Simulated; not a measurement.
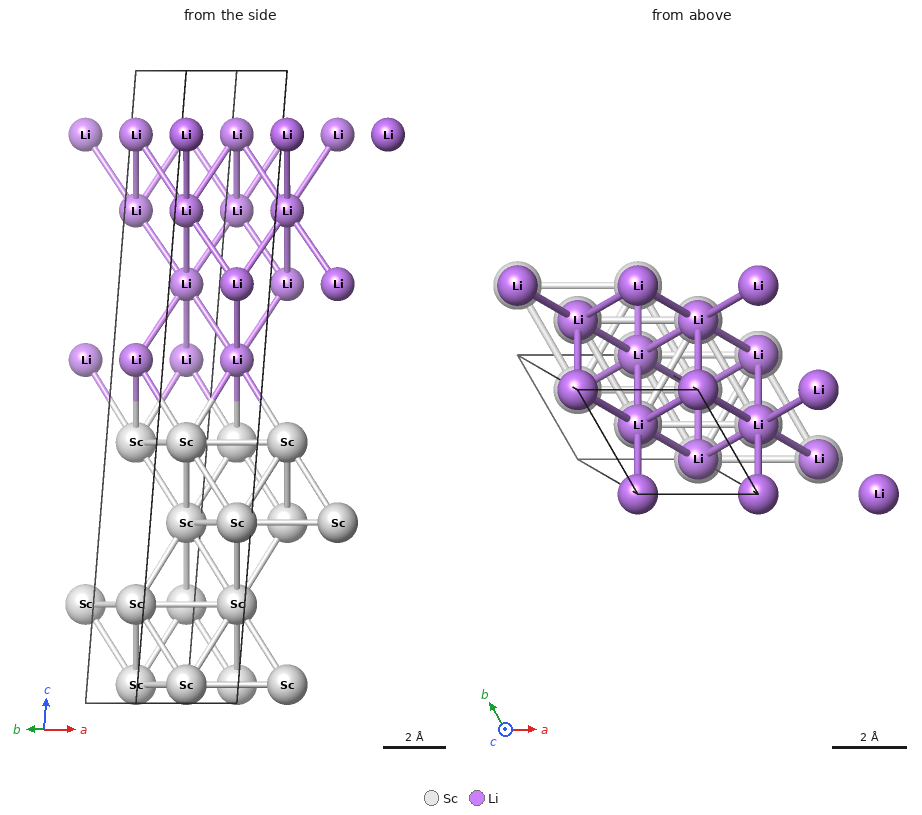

A ball-and-stick picture of a periodic stack of two materials, seen from the side and from above; the box is the simulation cell in a reduced setting, and 2×2 cells are drawn in the plane (a layer on the cell's face shows at both ends).

> Describe the two parts of the stack.

Sc (1 1 1) (Fm-3m, 4 atoms) and Li (1 1 1) (Fm-3m, 4 atoms).

> Give the in-plane cell and the period of the stack.

The in-plane vectors are 3.29 and 3.29 Å long, those of Sc, to which Li is strained; the stack repeats after 20.6 Å.

The atoms and the stacking vector were relaxed with the program, DFT r2SCAN, scalar-relativistic, plane waves, PAW, the in-plane cell held. The two parents, named as they started, are listed structures, not always the stable forms, and thin layers can change their stacking on relaxation.

Run time: the r2SCAN cell relaxation behind this (8 atoms in its input) needed 4 min of wall time on one thread (processor not recorded). The program was a development build.
